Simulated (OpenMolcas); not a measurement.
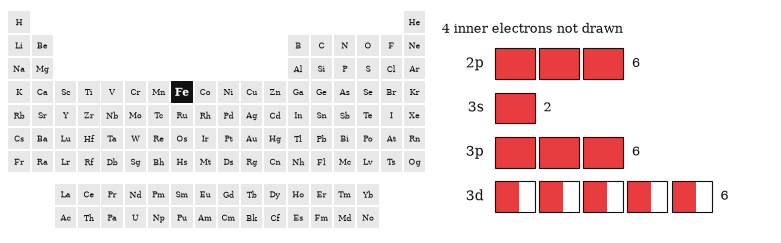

Left, the place of iron in the periodic table; right, the outer shells of the leading configuration of the lowest level: a box for each of the 2l + 1 orbitals, shaded by the share of the shell that is filled, with the electron count at the right.

Run report: Fe²⁺, multiconfigurational calculation (part 1 of 2)

Fe²⁺, among 5 point charges of −2 e at 1.75 Å, square pyramid (C4v), axial distortion 0.86, whose field is part of the energies. Computed at this level: state-averaged CASSCF, active space 6 electrons in the shell 3d, basis ANO-RCC-VTZP, DKH2 scalar Hamiltonian, spin-orbit coupling by RASSI with atomic mean-field integrals (OpenMolcas).

**Input file**
```
&GATEWAY
Coord
1

Fe 0.0 0.0 0.0
Basis=ANO-RCC-VTZP
Group=NoSym
NoMove
AngMom=0.0 0.0 0.0
AMFI
XField
5 Angstrom 0
1.750000 0.000000 0.000000 -2.000000
0.000000 1.750000 0.000000 -2.000000
-1.750000 0.000000 0.000000 -2.000000
0.000000 -1.750000 0.000000 -2.000000
0.000000 0.000000 1.505000 -2.000000
&SEWARD
&RASSCF
FileOrb=start.orb
Symmetry=1
Spin=5
nActEl=6 0 0
Inactive=9
Ras2=5
CIRoot=5 5 1
SDav=5
CIMx=300
Iter=120 100
PrWF=0.3
OrbListing=Nothing
MaxOrb=0
SupSym
1
15 10 11 12 13 14 27 28 29 30 31 32 33 34 35 36
LevShft=1.5
>>> COPY $Project.JobIph JOB001
&RASSCF
FileOrb=start.orb
Symmetry=1
Spin=3
nActEl=6 0 0
Inactive=9
Ras2=5
CIRoot=45 45 1
SDav=45
CIMx=300
Iter=120 100
PrWF=0.3
OrbListing=Nothing
MaxOrb=0
SupSym
1
15 10 11 12 13 14 27 28 29 30 31 32 33 34 35 36
>>> COPY $Project.JobIph JOB002
&RASSCF
FileOrb=start.orb
Symmetry=1
Spin=1
nActEl=6 0 0
Inactive=9
Ras2=5
CIRoot=50 50 1
SDav=50
CIMx=300
Iter=120 100
PrWF=0.3
OrbListing=Nothing
MaxOrb=0
SupSym
1
15 10 11 12 13 14 27 28 29 30 31 32 33 34 35 36
>>> COPY $Project.JobIph JOB003
&RASSI
NrOfJobIphs=3 5 45 50
1 2 3 4 5
1 2 3 4 5 6 7 8 9 10 11 12 13 14 15 16 17 18 19 20 21 22 23 24 25 26 27
28 29 30 31 32 33 34 35 36 37 38 39 40 41 42 43 44 45
1 2 3 4 5 6 7 8 9 10 11 12 13 14 15 16 17 18 19 20 21 22 23 24 25 26 27
28 29 30 31 32 33 34 35 36 37 38 39 40 41 42 43 44 45 46 47 48 49 50
IphNames
JOB001
JOB002
JOB003
EJob
SpinOrbit
DIPRint=1.0
SOCoupling=1000.0
Subsets=2
Property=9
'ANGMOM' 1 'ANGMOM' 2 'ANGMOM' 3 'MLTPL  1' 1 'MLTPL  1' 2 'MLTPL  1' 3
'AMFI' 1 'AMFI' 2 'AMFI' 3
SOProperty=3
'ANGMOM' 1 'ANGMOM' 2 'ANGMOM' 3
```

The file start.orb holds starting orbitals from an earlier step. A driver script formed the levels outside the program, from RASSI's spin-orbit matrix and the active-space energies, averaged over the components of each term or state.

Hardware: 1 thread of Arm Neoverse V1, 24 GiB of memory available, shared host.

Command:
```bash
OMP_NUM_THREADS=1 MOLCAS_MEM=1689 MOLCAS_PROJECT=a pymolcas a.inp > a.log  # once for each step of the input, in one work folder
```

**Log (extracts)**
```
--- SEWARD ---
Basis set label: FE.ANO-RCC...6S5P3D2F1G.

      Electronic valence basis set:
      ------------------
      Associated Effective Charge  26.000000 au
      Associated Actual Charge     26.000000 au
      Nuclear Model: Point charge

      Shell  nPrim  nBasis  Cartesian Spherical Contaminant
         s      21       6        X
         p      15       5        X
         d      10       3                 X
         f       6       2                 X
         g       4       1                 X
                  Relativistic Douglas-Kroll-Hess integrals:
                    - DKH order of Hamiltonian: 2
                    - DKH order of Properties : 0
                  Atomic mean-field integrals
--- RASSCF ---
Wave function specifications:
      -----------------------------

      Number of closed shell electrons          18
      Number of electrons in active shells       6
      Max number of holes in RAS1 space          0
      Max nr of electrons in RAS3 space          0
      Number of inactive orbitals                9
      Number of active orbitals                  5
      Number of secondary orbitals              45
      Spin quantum number                      2.0
      State symmetry                             1
Orbital specifications:
      -----------------------

      Symmetry species                           1
                                                 a
      Frozen orbitals                            0
      Inactive orbitals                          9
      Active orbitals                            5
      RAS1 orbitals                              0
      RAS2 orbitals                              5
      RAS3 orbitals                              0
      Secondary orbitals                        45
      Deleted orbitals                           0
      Number of basis functions                 59
      Number of CSFs                             5
      Number of root(s) required                 5
      Iter CI   SX   CI       RASSCF       Energy    max ROT     max BLB   max BLB  Level Ln srch  Step   QN
          iter iter root      energy       change     param      element    value   shift minimum  type update
 Nr of preliminary CI iterations:   1
      Total energies have been shifted. Add                -1000.00 au
        1   1   14    0  -276.75883879    0.00E+00  -1.06E-01*  14  31 1  2.07E-01*  0.44   0.00    SX    NO
        2   1   16    0  -276.79798854   -3.91E-02*  5.75E-02    9  23 1  1.07E-01*  0.50   0.00    SX    NO
        3   1   14    0  -276.81009760   -1.21E-02* -2.93E-02    7  21 1 -5.71E-02*  0.43   0.00    SX    NO
        4   1   14    0  -276.81413031   -4.03E-03*  2.50E-02    9  23 1  2.81E-02*  0.45   0.00    SX    NO
        5   1   14    0  -276.81561653   -1.49E-03*  9.50E-03    9  23 1 -2.34E-02*  0.42   0.82    QN   YES
        6   1   13    0  -276.81631832   -7.02E-04* -7.73E-03    9  23 1 -7.96E-03*  0.42   1.84    LS   YES
        7   1   12    0  -276.81650129   -1.83E-04* -6.66E-03   13  30 1 -5.37E-03*  0.42   1.03    QN   YES
        8   1   11    0  -276.81659680   -9.55E-05* -5.49E-03   10  27 1  2.20E-03*  0.42   1.50    QN   YES
        9   1   10    0  -276.81663080   -3.40E-05* -3.17E-03   10  27 1  1.64E-03*  0.41   1.34    QN   YES
       10   1   10    0  -276.81663784   -7.05E-06* -7.55E-04   10  27 1  5.17E-04*  0.41   1.25    QN   YES
       11   1    8    0  -276.81663857   -7.29E-07* -9.21E-05   14  31 1  1.09E-04*  0.41   1.16    QN   YES
       12   1    7    0  -276.81663861   -3.53E-08* -3.09E-05   14  31 1  2.46E-05   0.41   1.16    QN   YES
       13   1    6    0  -276.81663861   -1.62E-09   4.75E-06    9  23 1  3.79E-06   0.41   1.13    QN   YES
      Convergence after 13 iterations
       14   1    6    0  -276.81663861   -4.71E-11   4.75E-06   11  28 1 -5.29E-07   0.41   1.13    QN   YES
      Natural orbitals and occupation numbers for root  1
      sym 1:   1.000000   2.000000   1.000000   1.000000   1.000000
      Natural orbitals and occupation numbers for root  2
      sym 1:   1.000000   1.000000   1.000000   2.000000   1.000000
      Natural orbitals and occupation numbers for root  3
      sym 1:   2.000000   1.000000   1.000000   1.000000   1.000000
::    RASSCF root number  1 Total energy:  -1276.85073428
::    RASSCF root number  2 Total energy:  -1276.85073428
::    RASSCF root number  3 Total energy:  -1276.81613273
::    RASSCF root number  4 Total energy:  -1276.79403150
::    RASSCF root number  5 Total energy:  -1276.77156026
--- RASSCF ---
Wave function specifications:
      -----------------------------

      Number of closed shell electrons          18
      Number of electrons in active shells       6
      Max number of holes in RAS1 space          0
      Max nr of electrons in RAS3 space          0
      Number of inactive orbitals                9
      Number of active orbitals                  5
      Number of secondary orbitals              45
      Spin quantum number                      1.0
      State symmetry                             1
Orbital specifications:
      -----------------------

      Symmetry species                           1
                                                 a
      Frozen orbitals                            0
      Inactive orbitals                          9
      Active orbitals                            5
      RAS1 orbitals                              0
      RAS2 orbitals                              5
      RAS3 orbitals                              0
      Secondary orbitals                        45
      Deleted orbitals                           0
      Number of basis functions                 59
      Number of CSFs                            45
      Number of root(s) required                45
      Iter CI   SX   CI       RASSCF       Energy    max ROT     max BLB   max BLB  Level Ln srch  Step   QN
          iter iter root      energy       change     param      element    value   shift minimum  type update
 Nr of preliminary CI iterations:   1
      Total energies have been shifted. Add                -1000.00 au
        1   1   19    0  -276.66839139    0.00E+00   8.12E-02   14  31 1 -1.78E-02*  0.00   0.00    SX    NO
        2   1   18    0  -276.64780213    2.06E-02* -1.28E-01*   7  23 1 -9.89E-02*  0.00   0.00    SX    NO
        3   1   34    0  -276.63481578    1.30E-02* -3.50E-01*   7  23 1  1.76E-01*  0.00   0.00    SX    NO
        4   1   14    0  -276.01932959    6.15E-01*  2.50E-01*   7  23 1 -5.57E-01*  0.00   0.00    SX    NO
        5   1   18    0  -276.47233523   -4.53E-01* -3.88E-02    7  23 1  4.93E-01*  0.00   0.72    QN   YES
        6   1   19    0  -276.63142968   -1.59E-01*  8.56E-02    7  23 1  1.31E-01*  0.00   1.30    QN   YES
        7   1   21    0  -276.66617237   -3.47E-02* -3.81E-02    7  23 1  5.12E-02*  0.00   1.16    QN   YES
        8   1   21    0  -276.66926395   -3.09E-03* -1.94E-02   11  28 1  1.43E-02*  0.00   0.85    QN   YES
        9   1   21    0  -276.66970381   -4.40E-04* -1.14E-02   11  33 1 -3.82E-03*  0.00   0.72    QN   YES
       10   1   19    0  -276.66983639   -1.33E-04* -2.03E-03    7  23 1 -2.41E-03*  0.00   0.74    QN   YES
       11   1   15    0  -276.66985827   -2.19E-05*  8.63E-04    7  23 1 -4.34E-04*  0.00   1.34    QN   YES
       12   1   14    0  -276.66985987   -1.60E-06*  9.40E-05   11  28 1 -5.64E-05   0.00   0.88    QN   YES
       13   1   10    0  -276.66985990   -3.18E-08*  1.46E-05    7  40 1  7.94E-06   0.00   0.94    QN   YES
       14   1    7    0  -276.66985990   -2.71E-10  -2.20E-06    7  40 1 -1.66E-06   0.00   0.88    QN   YES
      Convergence after 14 iterations
       15   1    7    0  -276.66985990   -1.05E-11  -2.20E-06    7  40 1 -2.82E-07   0.00   0.88    QN   YES
      Natural orbitals and occupation numbers for root  1
      sym 1:   1.870671   1.866170   0.961395   1.117400   0.184364
      Natural orbitals and occupation numbers for root  2
      sym 1:   1.866170   0.961395   1.117400   1.870671   0.184364
      Natural orbitals and occupation numbers for root  3
      sym 1:   1.937738   1.019990   0.086233   1.937738   1.018301
::    RASSCF root number  1 Total energy:  -1276.76287459
::    RASSCF root number  2 Total energy:  -1276.76287459
::    RASSCF root number  3 Total energy:  -1276.76092708
::    RASSCF root number  4 Total energy:  -1276.75733086
::    RASSCF root number  5 Total energy:  -1276.74889588
::    RASSCF root number  6 Total energy:  -1276.74889588
::    RASSCF root number  7 Total energy:  -1276.74300556
::    RASSCF root number  8 Total energy:  -1276.74300556
::    RASSCF root number  9 Total energy:  -1276.74101678
::    RASSCF root number 10 Total energy:  -1276.72735874
::    RASSCF root number 11 Total energy:  -1276.72521257
::    RASSCF root number 12 Total energy:  -1276.72521257
::    RASSCF root number 13 Total energy:  -1276.71564435
::    RASSCF root number 14 Total energy:  -1276.71414993
::    RASSCF root number 15 Total energy:  -1276.71334587
::    RASSCF root number 16 Total energy:  -1276.71334587
::    RASSCF root number 17 Total energy:  -1276.71074796
::    RASSCF root number 18 Total energy:  -1276.70785599
::    RASSCF root number 19 Total energy:  -1276.70785599
::    RASSCF root number 20 Total energy:  -1276.70374985
::    RASSCF root number 21 Total energy:  -1276.69733955
::    RASSCF root number 22 Total energy:  -1276.68753765
::    RASSCF root number 23 Total energy:  -1276.68506420
::    RASSCF root number 24 Total energy:  -1276.68506420
::    RASSCF root number 25 Total energy:  -1276.68342239
::    RASSCF root number 26 Total energy:  -1276.67558306
::    RASSCF root number 27 Total energy:  -1276.67484396
::    RASSCF root number 28 Total energy:  -1276.66340315
::    RASSCF root number 29 Total energy:  -1276.66340315
::    RASSCF root number 30 Total energy:  -1276.66079648
--- RASSCF ---
Wave function specifications:
      -----------------------------

      Number of closed shell electrons          18
      Number of electrons in active shells       6
      Max number of holes in RAS1 space          0
      Max nr of electrons in RAS3 space          0
      Number of inactive orbitals                9
      Number of active orbitals                  5
      Number of secondary orbitals              45
      Spin quantum number                      0.0
      State symmetry                             1
Orbital specifications:
      -----------------------

      Symmetry species                           1
                                                 a
      Frozen orbitals                            0
      Inactive orbitals                          9
      Active orbitals                            5
      RAS1 orbitals                              0
      RAS2 orbitals                              5
      RAS3 orbitals                              0
      Secondary orbitals                        45
      Deleted orbitals                           0
      Number of basis functions                 59
      Number of CSFs                            50
      Number of root(s) required                50
      Iter CI   SX   CI       RASSCF       Energy    max ROT     max BLB   max BLB  Level Ln srch  Step   QN
          iter iter root      energy       change     param      element    value   shift minimum  type update
 Nr of preliminary CI iterations:   1
      Total energies have been shifted. Add                -1000.00 au
        1   1   17    0  -276.59719159    0.00E+00  -3.79E-02   14  31 1 -8.45E-03*  0.00   0.00    SX    NO
        2   1   21    0  -276.59440006    2.79E-03* -8.66E-02    7  23 1 -3.90E-02*  0.00   0.00    SX    NO
        3   1   33    0  -276.58497984    9.42E-03*  3.11E-01*   7  23 1  8.87E-02*  0.00   0.00    SX    NO
        4   1   14    0  -276.28561151    2.99E-01*  2.68E-01*   7  23 1 -3.70E-01*  0.00   0.00    SX    NO
        5   1   23    0  -276.46161411   -1.76E-01* -8.34E-02    7  23 1  4.20E-01*  0.00   0.62    QN   YES
        6   1   19    0  -276.57413513   -1.13E-01* -8.29E-02    7  23 1  1.02E-01*  0.00   1.12    QN   YES
        7   1   21    0  -276.59644194   -2.23E-02* -2.06E-02    7  23 1  2.40E-02*  0.00   1.11    QN   YES
        8   1   18    0  -276.59748186   -1.04E-03* -7.85E-03    7  40 1  5.94E-03*  0.00   1.04    QN   YES
        9   1   19    0  -276.59751737   -3.55E-05*  4.25E-03   13  28 1  1.78E-03*  0.00   0.64    QN   YES
       10   1   15    0  -276.59754196   -2.46E-05* -7.09E-04    7  40 1 -1.06E-03*  0.00   0.83    QN   YES
       11   1   14    0  -276.59754351   -1.55E-06*  1.16E-04    7  40 1  1.11E-04*  0.00   1.00    QN   YES
       12   1   11    0  -276.59754355   -3.46E-08* -7.71E-06    7  40 1 -5.60E-06   0.00   0.95    QN   YES
       13   1    3    0  -276.59754355   -1.69E-10   3.62E-07   10  27 1 -9.58E-07   0.00   1.05    QN   YES
      Convergence after 13 iterations
       14   1    3    0  -276.59754355   -3.18E-12   3.62E-07   10  27 1 -3.90E-07   0.00   1.05    QN   YES
      Natural orbitals and occupation numbers for root  1
      sym 1:   0.121408   1.943579   1.899439   1.943579   0.091995
      Natural orbitals and occupation numbers for root  2
      sym 1:   1.898849   1.937346   0.983619   1.048668   0.131517
      Natural orbitals and occupation numbers for root  3
      sym 1:   0.983619   1.048668   1.898849   1.937346   0.131517
::    RASSCF root number  1 Total energy:  -1276.72780006
::    RASSCF root number  2 Total energy:  -1276.71730730
::    RASSCF root number  3 Total energy:  -1276.71730730
::    RASSCF root number  4 Total energy:  -1276.71289178
::    RASSCF root number  5 Total energy:  -1276.69971392
::    RASSCF root number  6 Total energy:  -1276.69971392
::    RASSCF root number  7 Total energy:  -1276.68903901
::    RASSCF root number  8 Total energy:  -1276.68636116
::    RASSCF root number  9 Total energy:  -1276.68455118
::    RASSCF root number 10 Total energy:  -1276.67830910
::    RASSCF root number 11 Total energy:  -1276.67273896
::    RASSCF root number 12 Total energy:  -1276.67273896
::    RASSCF root number 13 Total energy:  -1276.67239617
::    RASSCF root number 14 Total energy:  -1276.66673375
::    RASSCF root number 15 Total energy:  -1276.66243282
::    RASSCF root number 16 Total energy:  -1276.66243282
::    RASSCF root number 17 Total energy:  -1276.65879866
::    RASSCF root number 18 Total energy:  -1276.65069828
::    RASSCF root number 19 Total energy:  -1276.64903590
::    RASSCF root number 20 Total energy:  -1276.64724568
::    RASSCF root number 21 Total energy:  -1276.64724568
::    RASSCF root number 22 Total energy:  -1276.64320491
::    RASSCF root number 23 Total energy:  -1276.63895526
::    RASSCF root number 24 Total energy:  -1276.63404968
::    RASSCF root number 25 Total energy:  -1276.63404968
::    RASSCF root number 26 Total energy:  -1276.62253407
::    RASSCF root number 27 Total energy:  -1276.61951807
::    RASSCF root number 28 Total energy:  -1276.59984940
::    RASSCF root number 29 Total energy:  -1276.59984940
::    RASSCF root number 30 Total energy:  -1276.59809856
```

(Continued in part 2.) Outcome of the run: converged.

Timing: the OpenMolcas run behind this took 42 s on one thread of Arm Neoverse V1. The machine was shared with other jobs, which can slow a run.
